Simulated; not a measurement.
# Magnetic state of GdNi from several starts, part 2 of 2

Aim: find out whether GdNi carries moments, and which collinear order costs least.

Plane-wave spin-polarised DFT; first run at PBE with U = 6 eV on Gd f; each input names its own settings.

So far, largest site moment (μB): step 2 (order 1, typed as ferro ++++) 7.13; step 3 (antiferromagnetic, start moments [7.0, -7.0, 1.0, -1.0] μB …) 7.07; step 4 (antiferromagnetic, start moments [7.0, -7.0, -1.0, 1.0] μB …) 7.07.

## (5) Order 4, typed as antiferro q=(0,1/2,0) +−+−−+−+

Level of this step: PBE with U = 6 eV on Gd f; plane-wave spin-polarised DFT, collinear, default PAW files, self-consistent single point.

Wavevectors q are in fractions of the reciprocal vectors of the first cell as typed.

The cell is doubled to 8 atoms to hold this order.

Input file input.yaml:

```yaml
crystal:
  lattice:
    - [1.889, -5.1825, 0.0]
    - [3.778, 10.365, 0.0]
    - [0.0, 0.0, 4.221]
  atoms:
    - { symbol: Gd, position: [0.86, 0.07, 0.25], spin: 7.0 }
    - { symbol: Gd, position: [0.86, 0.57, 0.25], spin: -7.0 }
    - { symbol: Gd, position: [0.14, 0.43, 0.75], spin: 7.0 }
    - { symbol: Gd, position: [0.14, 0.93, 0.75], spin: -7.0 }
    - { symbol: Ni, position: [0.572, 0.214, 0.25], spin: -1.0 }
    - { symbol: Ni, position: [0.572, 0.714, 0.25], spin: 1.0 }
    - { symbol: Ni, position: [0.428, 0.286, 0.75], spin: -1.0 }
    - { symbol: Ni, position: [0.428, 0.786, 0.75], spin: 1.0 }
magnetization:
  spin_polarized: true
kpoints:
  mp_grid: { grid: [10, 5, 10] }
hamiltonian:
  xc: pbe
  hubbard: { sites: [{ species: Gd, l: f, u_eff: 6.0 }] }
scf:
  occupations: { method: fermi_dirac, width: 0.05 }
  lower_state_search: "off"
checkpoint:
  write: ground.run
  compress: false
  write_wavefunctions: false
  write_every: 100000
```

The run is started by

```sh
> dft run input.yaml --threads 2 --pin off --max-ram 5120MiB --backend cpu --events-out ev --progress --plain --runs-dir out
```

Numbers of over 12 decimals in the logs are rounded to 6 here.

Log:

```text
Gd: projections on atomic orbitals take those of the free atom [Kr 4d10] 4f7 5s2 5p6 5d1 6s2, of charge +0.00 (hamiltonian.pseudopotentials.projection_atoms); the dataset's partial waves leave at most 2.5e-4 of an orbital's norm unspanned inside its sphere
Ni: projections on atomic orbitals take those of the free atom [Ne] 3s2 3p6 3d8 4s2, of charge +0.00 (hamiltonian.pseudopotentials.projection_atoms); the dataset's partial waves leave at most 1.6e-6 of an orbital's norm unspanned inside its sphere
Engine: dft, aarch64-unknown-linux-gnu
Pseudopotentials: kind: paw
[...]
SCF iter   9: F=—  HF=-60690.295749 eV  |F-HF|=—  |Δ(HF+E_count)|=   7.36e-2  Δρ=1.89e-2 (↑1.87e-2 ↓1.89e-2)  dr2=1.24e-2  dr2_m=5.32e-1  M=-0.002 μB ∫|m|=30.249 μB  β_m=0.60  ethr=1.55e-5  ⟨swp⟩=2.2  Hψ=51129  notcnv=0  defer=7402
SCF iter  10: F=—  HF=-60690.992325 eV  |F-HF|=—  |Δ(HF+E_count)|=   6.97e-1  Δρ=3.95e-2 (↑3.95e-2 ↓3.78e-2)  dr2=7.09e0  dr2_m=8.43e-2  M=0.012 μB ∫|m|=29.729 μB  β_m=0.30  ethr=8.61e-6  ⟨swp⟩=5.0  Hψ=83173  notcnv=0  defer=7401  recentre
SCF iter  11: F=—  HF=-60690.367542 eV  |F-HF|=—  |Δ(HF+E_count)|=   6.25e-1  Δρ=5.74e-3 (↑5.74e-3 ↓5.70e-3)  dr2=4.90e-3  dr2_m=4.87e-2  M=0.000 μB ∫|m|=29.976 μB  β_m=0.71  ethr=8.61e-6  ⟨swp⟩=3.2  Hψ=86462  notcnv=0  defer=7526
```

Run time: 6.2 min. Hardware: 2 threads of Arm Neoverse N1, shared host; peak memory 4 GiB.

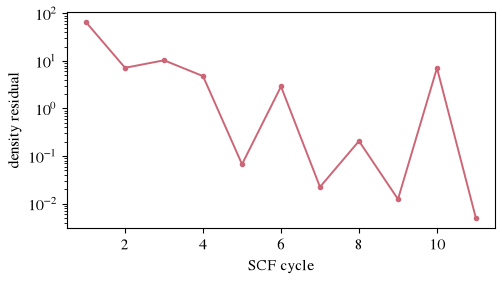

Residual by cycle in this run.

The run was cut off at its time limit.

After 11 cycles the residual stands at 0.0049.

## (6) Start 5: antiferro q=(0,1/2,0) +−+−+−−+

The cell is doubled to 8 atoms to hold this order.

input.yaml, as its differences from that of step 5:

```diff
@@ -10,4 +10,4 @@
     - { symbol: Gd, position: [0.14, 0.93, 0.75], spin: -7.0 }
-    - { symbol: Ni, position: [0.572, 0.214, 0.25], spin: -1.0 }
-    - { symbol: Ni, position: [0.572, 0.714, 0.25], spin: 1.0 }
+    - { symbol: Ni, position: [0.572, 0.214, 0.25], spin: 1.0 }
+    - { symbol: Ni, position: [0.572, 0.714, 0.25], spin: -1.0 }
     - { symbol: Ni, position: [0.428, 0.286, 0.75], spin: -1.0 }
```

Log:

```text
Gd: projections on atomic orbitals take those of the free atom [Kr 4d10] 4f7 5s2 5p6 5d1 6s2, of charge +0.00 (hamiltonian.pseudopotentials.projection_atoms); the dataset's partial waves leave at most 2.5e-4 of an orbital's norm unspanned inside its sphere
Ni: projections on atomic orbitals take those of the free atom [Ne] 3s2 3p6 3d8 4s2, of charge +0.00 (hamiltonian.pseudopotentials.projection_atoms); the dataset's partial waves leave at most 1.6e-6 of an orbital's norm unspanned inside its sphere
Engine: dft, aarch64-unknown-linux-gnu
Pseudopotentials: kind: paw
[...]
SCF iter   4: F=—  HF=-60688.966481 eV  |F-HF|=—  |Δ(HF+E_count)|=   3.36e-2  Δρ=1.00e-1 (↑1.00e-1 ↓1.00e-1)  dr2=4.83e0  dr2_m=1.35e1  M=0.000 μB ∫|m|=30.809 μB  β_m=0.30  ethr=3.10e-3  ⟨swp⟩=3.7  Hψ=57535  notcnv=0  defer=7658
SCF iter   5: F=—  HF=-60689.472334 eV  |F-HF|=—  |Δ(HF+E_count)|=   5.06e-1  Δρ=6.86e-2 (↑6.86e-2 ↓6.86e-2)  dr2=9.73e-2  dr2_m=7.11e0  M=-0.000 μB ∫|m|=30.376 μB  β_m=0.30  ethr=3.10e-3  ⟨swp⟩=2.4  Hψ=42000  notcnv=0  defer=7500
SCF iter   6: F=—  HF=-60689.905638 eV  |F-HF|=—  |Δ(HF+E_count)|=   4.33e-1  Δρ=4.97e-2 (↑4.97e-2 ↓4.96e-2)  dr2=1.94e-1  dr2_m=3.68e0  M=0.000 μB ∫|m|=30.269 μB  β_m=0.30  ethr=6.76e-5  ⟨swp⟩=3.2  Hψ=50977  notcnv=0  defer=7500
```

Elapsed: 6.2 min, on 2 threads; peak memory 4.2 GiB.

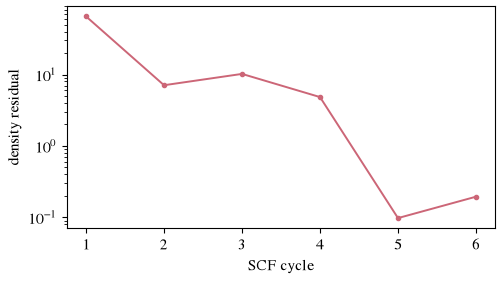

Residual by cycle in this run.

The run was cut off at its time limit.

After 6 cycles the residual stands at 0.19.

## (7) The states side by side

Lowest of the starts tried; no proof of the ground state; magnetic atoms are those with over 0.25 μB in the lowest state with moments; «order kept» is no where a typed moment turned over or fell under 0.15 μB. Ranking, by row:

```csv
typed order,final state,order kept,energy over the lowest (meV an atom),energy (meV a magnetic atom),largest moment (μB),net moment (μB a cell),atoms
ferro ++++,ferromagnetic,no,0,0,7.13,14.7,4
antiferro +--+,antiferromagnetic,no,8.335,16.67,7.074,0,4
antiferro +-+-,antiferromagnetic,no,8.335,16.67,7.074,0,4
```

## (8) Results

- lowest state found: ferromagnetic (typed ferro ++++)
- largest site moment in that state: 7.13 μB
- net moment a cell in that state: 14.7 μB
- next state: antiferromagnetic, 16.7 meV a magnetic atom higher

In words: Of the runs that finished, the ferromagnetic state from the start «ferro ++++» lies lowest, with moments up to 7.13 μB, 17 meV a magnetic atom below the next, an antiferromagnetic state. Not in the ranking, since the run did not finish: «antiferro q=(0,1/2,0) +−+−−+−+» and «antiferro q=(0,1/2,0) +−+−+−−+».

**Limits.** Only free energies at a smearing of 0.05 eV are compared; with states at the Fermi level the differences shift at zero width. Only 2 distinct end states were reached, which is no proof of the ground state: further patterns and wavevectors are not in the ranking. The cell is a database entry; whether it is the phase that this substance takes at low temperature was not checked, so the results belong to this structure alone. The program's own search for lower states was off in the run that this rests on. The 4f shell is half filled, so it carries no orbital moment to first order.

[Logs and program files are shortened in this print: banners, set-up blocks, solver, clock and traceback lines can be left out without a mark of their own.]

[Logs are printed without paths, hosts, clocks, repeated set-up lines and the standing remarks that a program may print on its own settings, such as how far it seeks lower states.]

[Hosts, paths, dates, database ids (printed as entryN), source tags and the programs' standing remarks are cut or masked in the printed files.]

[Where a cell is said to come from a database of computed structures, the database is the Materials Project.]
